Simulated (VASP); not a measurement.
# Structure of SrCo₂P₂

SrCo₂P₂, orthorhombic, space group Fmmm (No. 69), with a = 5.243 Å, b = 5.390 Å and c = 11.649 Å. The picture shows the structure after relaxing cell and atoms with r²SCAN in VASP.

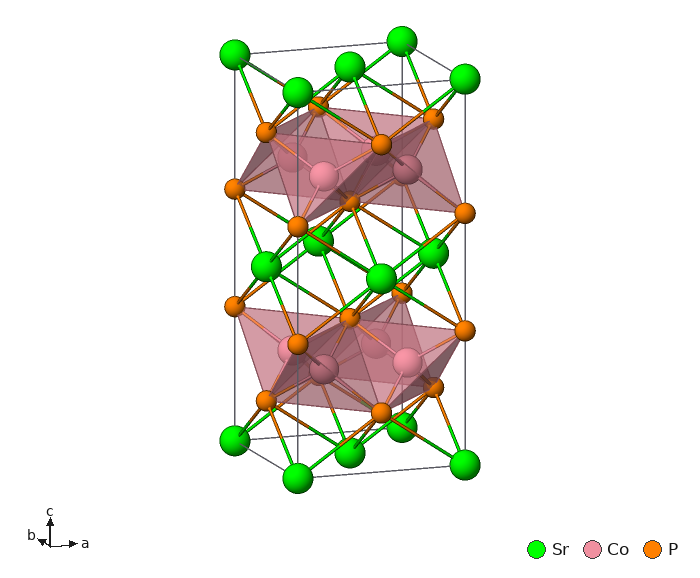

The Co atoms sit inside the shaded polyhedra. The frame is the conventional cell.

Around each Sr lie eight P, at the corners of a cube, 3.17–3.23 Å away. Each Co has four P neighbours, 2.20 Å away, at the corners of a distorted tetrahedron. The SrP₈ cubes share faces and edges with one another. The CoP₄ tetrahedra share edges and corners with one another. Each P is bound to four Co and four Sr. Taken together, the bonds run through the whole crystal in three dimensions.

With 4 formula units in a cell of 329.2 Å³ the density is 5.40 g/cm³. The relaxed cell's volume is 1.5 % smaller than the measured one.

Measured cost: 34 min on 8 MPI ranks of Intel Xeon Platinum 8259CL at 2.50GHz (Skylake/Cascade Lake), shared host (VASP, cell relaxation, r2SCAN, spin-polarised, SrCo2P2, 10 atoms, k-mesh 5×4×5, cutoff 520 eV).
